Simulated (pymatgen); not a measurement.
# CoGe₂ seen with X-rays and with neutrons

CoGe₂, orthorhombic, space group Cmce (No. 64), with a = 10.802 Å, b = 5.598 Å and c = 5.600 Å (computed by DFT). Both patterns were computed from this one structure by kinematic theory, for Cu Kα radiation (1.5418 Å) and neutrons of 2.52 Å (nuclear scattering alone). The axis Q = 4π sin θ/λ doesn’t depend on the wavelength, so lines of the same planes stand at the same place.

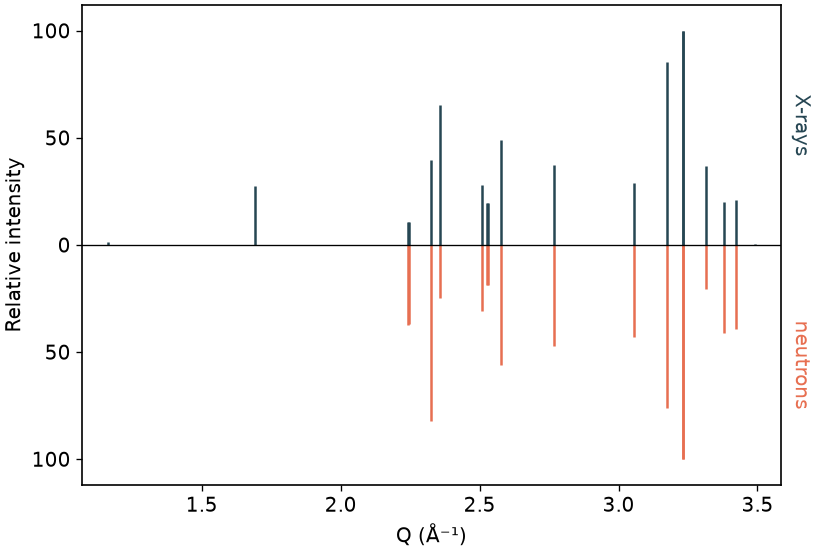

(402), at d = 1.944 Å, is the strongest line with both in the range shown. (400) goes from 40 % with X-rays to 82 % with neutrons. (311) goes from 65 % with X-rays to 25 % with neutrons. X-rays scatter from electrons, so Ge with 32 of them outweighs Co with 27, and the atoms' scattering falls off towards high Q. Neutrons scatter from nuclei, without such a fall-off, and with scattering lengths that have nothing to do with the number of electrons: 8.2 fm for Ge and 2.5 fm for Co. The X-ray pattern was computed with B factors of 0.4 to 0.5 Å², the neutron pattern with the atoms at rest. Both patterns are scaled to their strongest line in the range shown; lines under about 1 % are missing. The run says nothing on whether this crystal structure is the stable one.

Run times and hardware (pymatgen, CoGe2), all on 1 thread of Arm Neoverse V2, shared host:

| run | wall time |
| --- | --- |
| X-ray powder pattern | 1.8 s |
| neutron powder pattern | 1.8 s |
